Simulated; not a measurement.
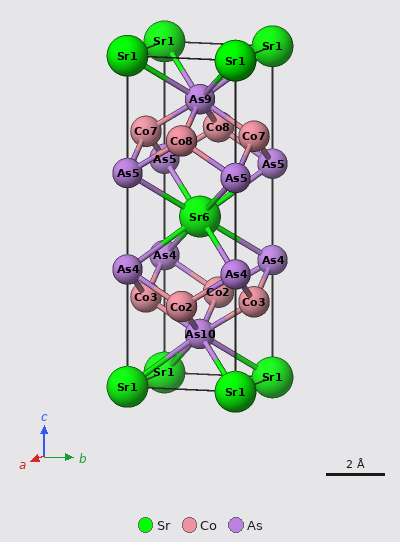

Fig. 1: The structure as given in the input (ball-and-stick view of the cell of the calculation, seen slightly off an axis; atoms are numbered from 1 in the order of the input).

Single-point calculation, with input and output: SrCo2As2 (part 1 of 2)

System: SrCo2As2 (I4/mmm, 10 atoms in the cell).
Method: DFT PBE, scalar-relativistic, plane waves, PAW, spin-polarised.

The structure derives from a Materials Project entry. Figures and captions count atoms from 1; the log counts them from 0 in places.

The input:
```yaml
crystal:
  lattice:
    - [3.9729489907, 0.0, 0.0]
    - [0.0, 3.9729489907, 0.0]
    - [0.0, 0.0, 11.6239866517]
  atoms:
    - { symbol: Sr, position: [0.0, 0.0, 0.0] }
    - { symbol: Co, position: [0.0, 0.5, 0.25], spin: 1.5 }
    - { symbol: Co, position: [0.5, 0.0, 0.25], spin: 1.5 }
    - { symbol: As, position: [0.0, 0.0, 0.3544383555] }
    - { symbol: As, position: [0.0, 0.0, 0.6455616445] }
    - { symbol: Sr, position: [0.5, 0.5, 0.5] }
    - { symbol: Co, position: [0.5, 1.0, 0.75], spin: -1.5 }
    - { symbol: Co, position: [1.0, 0.5, 0.75], spin: -1.5 }
    - { symbol: As, position: [0.5, 0.5, 0.8544383555] }
    - { symbol: As, position: [0.5, 0.5, 1.1455616445] }
basis:
  ecutwfc: 420
  ecutrho_ratio: 4
kpoints:
  mp_grid: { grid: [8, 8, 4] }
hamiltonian:
  xc: pbe
scf:
  occupations: { method: gaussian, width: 0.05 }
  lower_state_search: "off"
output:
  forces: true
  stress: true
  eigenvalues: true
  populations: true
magnetization:
  spin_polarized: true
```

Hardware: 4 threads of Arm Neoverse V1, 24 GiB of memory available, shared host.

Command:
```bash
dft run input.yaml --threads 4 --pin off --max-ram 10240MiB --backend cpu --events-out ev --progress --plain --runs-dir out
```

Output:
```
Engine: dft, aarch64-unknown-linux-gnu
Pseudopotentials: kind: paw
Pseudopotential: Sr, paw, valence charge 10, recommended cutoff 420 eV (normal), Sr.paw
Pseudopotential: Co, paw, valence charge 17, recommended cutoff 420 eV (normal), Co.paw
Pseudopotential: As, paw, valence charge 15, recommended cutoff 420 eV (normal), As.paw
Functional definition: PBE
  parameter kappa = 0.804
  parameter beta = 0.06672455060314922
  exchange = pbe_x(kappa = kappa, mu = beta*pi^2/3)
  correlation = pbe_c(beta = beta)
Crystal: 10 atoms, lattice volume = 183.477 Å³
Basis set: ecut = 420 eV, 3615 PW (Γ), exchange–correlation on 54×54×160 points (8 copies of the dense FFT grid, shifted against one another)
Bands: 93, of which v1, the nominal top of the filled ones, is band 74 counted from 1 (73 counted from 0)
Symmetry: 16 space group operations
Space group: P4/nmm (ITA 129), of the structure as read, at distance tolerance 5.7e-5 Å
Magnetic group: BNS 129.422 (UNI 1082), of the structure as read, at distance tolerance 5.7e-5 Å
k-points: 45 of 256
Non-local potential: Sr, projectors of the file, l = 0: 3, l = 1: 2, l = 2: 2
Non-local potential: Co, projectors of the file, l = 0: 3, l = 1: 2, l = 2: 3, l = 3: 1
Non-local potential: As, projectors of the file, l = 0: 2, l = 1: 2, l = 2: 3, l = 3: 1
PAW form: soft (Blöchl's): semilocal exchange-correlation on the pseudo side does not see the compensation charge
PAW one-centre angular grid: Sr, 110 points (default); XC on 64 Gauss nodes
PAW one-centre angular grid: Co, 590 points (default); XC on 64 Gauss nodes
PAW one-centre angular grid: As, 590 points (default); XC on 64 Gauss nodes
Initial density: superposition of atomic densities (chi_scale 0.1, normalization cell, long waves kept (reshape's long-wave potential 0.02 eV rms))
Starting moments: Σ|m| = 6 μB on 4 of 10 sites
Starting magnetic order: antiferromagnet; a translation exchanges its spin sublattices: spin-degenerate at every k-point
Initial wavefunctions: pseudopotential atomic-orbital guess
Functional: x = pbe(κ = 0.804, μ = 0.2195149727645171), c = pbe(β = 0.06672455060314922)
the translation (0.5, 0.5, 0.5) carries every atom to within crystal.symmetry.tolerance of an atom of its element with the starting moment reversed, but both spin channels are solved: the dense FFT box has an odd point count along it
iter 1 solved again at ethr=1.77e-3 eV; its pass at ethr=3.10e-3 eV (dr2=2.62e0 eV) is discarded
SCF iter   1: F=—  HF=-47023.833787 eV  |F-HF|=—  |Δ(HF+E_count)|=         —  Δρ=3.79e-2 (↑3.79e-2 ↓3.79e-2)  dr2=2.87e0  dr2_m=1.50e0  M=-0.000 μB ∫|m|=3.950 μB  β_m=0.30  ethr=1.77e-3  ⟨swp⟩=2.6  Hψ=44589  notcnv=0  defer=1
preconditioner: auto → Kerker (q_TF=auto, 2.632 Å⁻¹)  [metal: Δε(μ)=0.001 eV  Ē_g=9.384 eV  σ=0.050 eV  W_gap=0.01  n_scr=56 (ndim 8)  ℏωp=23.3 eV  f_vac=0.000  D(μ)=12.76/eV (n_scr^D=128)]
spin=Collinear: Kerker preconditioning applied to the charge; magnetization (m = ρ↑ − ρ↓) channel mixes plain (no charge-response kernel on spin).
SCF iter   2: F=—  HF=-47023.663034 eV  |F-HF|=—  |Δ(HF+E_count)|=   1.71e-1  Δρ=3.08e-2 (↑3.08e-2 ↓3.08e-2)  dr2=1.61e0  dr2_m=1.31e0  M=-0.000 μB ∫|m|=3.522 μB  β_m=0.30  ethr=1.77e-3  ⟨swp⟩=2.6  Hψ=11440  notcnv=0  defer=33
SCF iter   3: F=—  HF=-47023.622979 eV  |F-HF|=—  |Δ(HF+E_count)|=   4.01e-2  Δρ=2.50e-2 (↑2.50e-2 ↓2.50e-2)  dr2=7.81e-1  dr2_m=8.56e-1  M=0.000 μB ∫|m|=3.384 μB  β_m=0.30  ethr=1.09e-3  ⟨swp⟩=2.0  Hψ=10168  notcnv=0  defer=1057
SCF iter   4: F=—  HF=-47023.488795 eV  |F-HF|=—  |Δ(HF+E_count)|=   1.34e-1  Δρ=1.81e-2 (↑1.81e-2 ↓1.81e-2)  dr2=5.89e-2  dr2_m=5.33e-1  M=-0.000 μB ∫|m|=3.260 μB  β_m=0.30  ethr=5.28e-4  ⟨swp⟩=3.0  Hψ=11840  notcnv=0  defer=1068
SCF iter   5: F=—  HF=-47023.518667 eV  |F-HF|=—  |Δ(HF+E_count)|=   2.99e-2  Δρ=1.54e-2 (↑1.54e-2 ↓1.54e-2)  dr2=4.98e-2  dr2_m=3.84e-1  M=0.000 μB ∫|m|=3.124 μB  β_m=0.30  ethr=3.98e-5  ⟨swp⟩=2.1  Hψ=13436  notcnv=0  defer=1068
SCF iter   6: F=—  HF=-47023.553831 eV  |F-HF|=—  |Δ(HF+E_count)|=   3.52e-2  Δρ=1.29e-2 (↑1.29e-2 ↓1.29e-2)  dr2=1.40e-2  dr2_m=2.75e-1  M=-0.000 μB ∫|m|=3.016 μB  β_m=0.30  ethr=3.36e-5  ⟨swp⟩=2.0  Hψ=13838  notcnv=0  defer=1070
SCF iter   7: F=—  HF=-47023.575428 eV  |F-HF|=—  |Δ(HF+E_count)|=   2.16e-2  Δρ=1.12e-2 (↑1.10e-2 ↓1.12e-2)  dr2=9.54e-3  dr2_m=2.03e-1  M=0.002 μB ∫|m|=2.909 μB  β_m=0.30  ethr=9.47e-6  ⟨swp⟩=2.0  Hψ=14132  notcnv=0  defer=1056
SCF iter   8: F=—  HF=-47023.588791 eV  |F-HF|=—  |Δ(HF+E_count)|=   1.34e-2  Δρ=9.80e-3 (↑9.80e-3 ↓9.08e-3)  dr2=1.93e-3  dr2_m=1.50e-1  M=-0.008 μB ∫|m|=2.814 μB  β_m=0.30  ethr=6.45e-6  ⟨swp⟩=2.0  Hψ=12756  notcnv=0  defer=1056
SCF iter   9: F=—  HF=-47023.599249 eV  |F-HF|=—  |Δ(HF+E_count)|=   1.05e-2  Δρ=8.33e-3 (↑8.10e-3 ↓8.33e-3)  dr2=5.88e-4  dr2_m=1.13e-1  M=0.001 μB ∫|m|=2.727 μB  β_m=0.30  ethr=1.30e-6  ⟨swp⟩=2.0  Hψ=10958  notcnv=0  defer=1056
SCF iter  10: F=—  HF=-47023.607104 eV  |F-HF|=—  |Δ(HF+E_count)|=   7.85e-3  Δρ=7.16e-3 (↑7.16e-3 ↓7.15e-3)  dr2=8.57e-4  dr2_m=8.58e-2  M=-0.001 μB ∫|m|=2.650 μB  β_m=0.30  ethr=3.97e-7  ⟨swp⟩=2.1  Hψ=14103  notcnv=0  defer=1056
Mixer restart at iter 10: flushing history
spin-set hold released at iteration 10 (site moments contracting): the magnetisation degrees of freedom join the quasi-Newton model from the next iteration; the mixer history was flushed
SCF iter  11: F=—  HF=-47023.612849 eV  |F-HF|=—  |Δ(HF+E_count)|=   5.75e-3  Δρ=6.28e-3 (↑6.26e-3 ↓6.28e-3)  dr2=1.54e-4  dr2_m=6.61e-2  M=-0.000 μB ∫|m|=2.581 μB  β_m=0.33  ethr=3.97e-7  ⟨swp⟩=2.0  Hψ=9754  notcnv=0  defer=1056
SCF iter  12: F=—  HF=-47023.627255 eV  |F-HF|=—  |Δ(HF+E_count)|=   1.44e-2  Δρ=3.86e-3 (↑3.86e-3 ↓3.31e-3)  dr2=1.60e-2  dr2_m=1.70e-2  M=-0.011 μB ∫|m|=2.353 μB  β_m=0.44  ethr=1.04e-7  ⟨swp⟩=3.0  Hψ=16943  notcnv=0  defer=1056
SCF iter  13: F=—  HF=-47023.629823 eV  |F-HF|=—  |Δ(HF+E_count)|=   2.57e-3  Δρ=1.10e-3 (↑1.10e-3 ↓1.02e-3)  dr2=7.06e-3  dr2_m=4.75e-4  M=0.016 μB ∫|m|=2.127 μB  β_m=0.48  ethr=1.04e-7  ⟨swp⟩=3.0  Hψ=18423  notcnv=0  defer=1056
SCF iter  14: F=—  HF=-47023.630376 eV  |F-HF|=—  |Δ(HF+E_count)|=   5.53e-4  Δρ=1.43e-3 (↑1.43e-3 ↓1.08e-3)  dr2=1.30e-2  dr2_m=2.66e-4  M=-0.024 μB ∫|m|=2.140 μB  β_m=0.35  ethr=1.04e-7  ⟨swp⟩=2.0  Hψ=14646  notcnv=0  defer=1056
SCF iter  15: F=—  HF=-47023.629974 eV  |F-HF|=—  |Δ(HF+E_count)|=   4.02e-4  Δρ=4.17e-4 (↑4.17e-4 ↓3.66e-4)  dr2=7.63e-4  dr2_m=8.11e-5  M=-0.002 μB ∫|m|=2.143 μB  β_m=0.68  ethr=1.04e-7  ⟨swp⟩=2.0  Hψ=13939  notcnv=0  defer=1056
SCF iter  16: F=—  HF=-47023.630053 eV  |F-HF|=—  |Δ(HF+E_count)|=   7.98e-5  Δρ=5.29e-5 (↑4.52e-5 ↓5.29e-5)  dr2=2.45e-5  dr2_m=2.65e-6  M=0.000 μB ∫|m|=2.136 μB  β_m=0.80  ethr=1.04e-7  ⟨swp⟩=2.0  Hψ=14036  notcnv=0  defer=1056
SCF iter  17: F=—  HF=-47023.630059 eV  |F-HF|=—  |Δ(HF+E_count)|=   5.31e-6  Δρ=4.89e-5 (↑4.47e-5 ↓4.89e-5)  dr2=1.26e-5  dr2_m=1.80e-7  M=-0.000 μB ∫|m|=2.134 μB  β_m=0.90  ethr=1.66e-8  ⟨swp⟩=2.1  Hψ=10365  notcnv=0  defer=1056
SCF iter  18: F=—  HF=-47023.630057 eV  |F-HF|=—  |Δ(HF+E_count)|=   1.38e-6  Δρ=8.28e-6 (↑8.28e-6 ↓7.64e-6)  dr2=1.01e-6  dr2_m=6.39e-9  M=-0.000 μB ∫|m|=2.134 μB  β_m=0.77  ethr=8.53e-9  ⟨swp⟩=2.0  Hψ=11838  notcnv=0  defer=1056
SCF iter  19: F=—  HF=-47023.630057 eV  |F-HF|=—  |Δ(HF+E_count)|=   3.37e-7  Δρ=2.16e-5 (↑1.88e-5 ↓2.16e-5)  dr2=2.91e-6  dr2_m=1.64e-8  M=0.000 μB ∫|m|=2.134 μB  β_m=0.77  ethr=6.86e-10  ⟨swp⟩=2.0  Hψ=13918  notcnv=0  defer=1056
SCF iter  20: F=—  HF=-47023.630057 eV  |F-HF|=—  |Δ(HF+E_count)|=   1.43e-7  Δρ=1.01e-5 (↑9.68e-6 ↓1.01e-5)  dr2=7.83e-7  dr2_m=6.70e-9  M=-0.000 μB ∫|m|=2.134 μB  β_m=0.88  ethr=6.86e-10  ⟨swp⟩=1.8  Hψ=8046  notcnv=0  defer=1056
SCF iter  21: F=-47023.630057 eV  HF=-47023.630057 eV  |F-HF|=1.51e-8  |Δ(HF+E_count)|=   5.18e-8  Δρ=2.44e-6 (↑2.44e-6 ↓1.72e-6)  dr2=2.27e-8  dr2_m=7.80e-10  M=0.000 μB ∫|m|=2.134 μB  ethr=6.76e-11  ⟨swp⟩=10.3  Hψ=40551  notcnv=0
SCF 1 converged in 21 iterations: F = -47023.630057 eV  dr2 = 2.27e-8
  greatest PAW one-centre occupation: 1.001 electrons in one spin orbital (limit 2), on the Co atom at site 7 (counted from 0), in its partial waves of l = 1
```

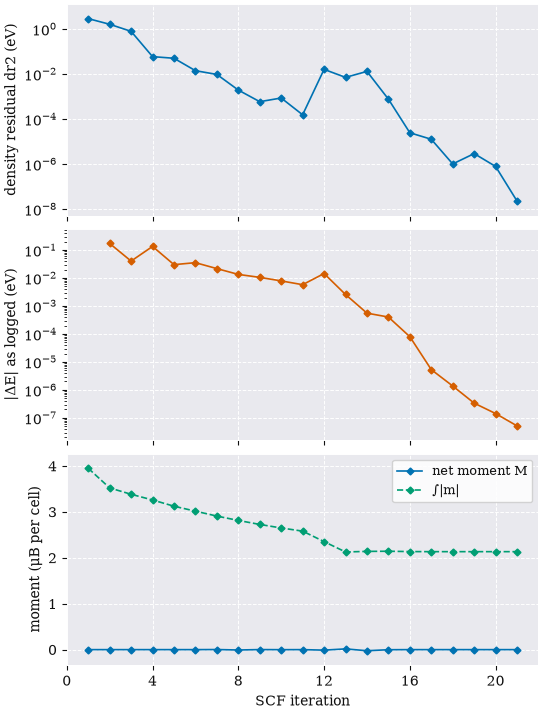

Fig. 2: Convergence of the self-consistent field: density residual dr2, size of the energy change and magnetic moment against the SCF iteration. The residual falls unevenly and jumps up by a factor of two or more 2 times on the way down. The net moment stays at 0.0 μB per cell.

```
SCF converged after 21 iterations
Magnetization: 0.0000 μB (74.0000 up, 74.0000 down)
Absolute magnetization: 2.1352 μB (∫|ρ↑−ρ↓|, with the PAW one-centre terms)
Spin contamination: 0.8309 ħ² per cell (⟨S²⟩ above its minimum at these occupations)
Per-site moments (μB) at R_I (Å): [(1.4696961566445214e-7, 1.3527892198922977), (0.48573949182007203, 0.9603238108420663), (0.48573949182007176, 0.9603238108420663), (-0.0003184691021778808, 0.9603238108420664), (0.00031937282843801795, 0.9603238108420664), (1.469696164888408e-7, 1.3527892198922977), (-0.48573978840657933, 0.9603238108420664), (-0.485739788406579, 0.9603238108420664), (0.0003193728284381108, 0.9603238108420666), (-0.00031846910217790756, 0.9603238108420663)]
Free energy (F): -47023.630057 eV
Harris-Foulkes:  -47023.630057 eV  (|F-HF|=1.51e-8)
Internal energy: -47023.616185 eV  (E = F + TS)
E sigma→0 (E₀):  -47023.623121 eV
Entropy (-TS):   -0.013871 eV (-1.387 meV/atom)
Fermi energy:    12.814727 eV
--- Per-component energies (eV) ---
  E_band       = -2253.917048
  E_kinetic    = 2728.841303
  E_local      = -26061.509011  (includes V_loc(G=0)·N_el)
  E_nonlocal   = -439.894601
  E_hartree    = 12060.911030
  E_xc         = -1301.903402
  E_vxc        = -1465.565666  (∫ρ·V_xc dr)
  E_paw        = -18807.657398  (= ΣΔE_a)
  E_vpaw       = -1137.590496  (= ΣTr[D̂ρ^β])
  E_aug_tail   = 0.000449  (compensation charges beyond the density's cutoff)
  E_ewald      = -15202.404555
  E_smearing   = -0.013871  (= −TS)
  E_closure    = -0.000000  (closes the sum)
  Σ components = -47023.630057   (vs F -47023.630057, Δ=0.00e0)
```

Cost: the PBE single point behind this (10 atoms in its input) took 62 s of wall time on 4 threads of Arm Neoverse V1. The machine was shared, and the program was a development build.
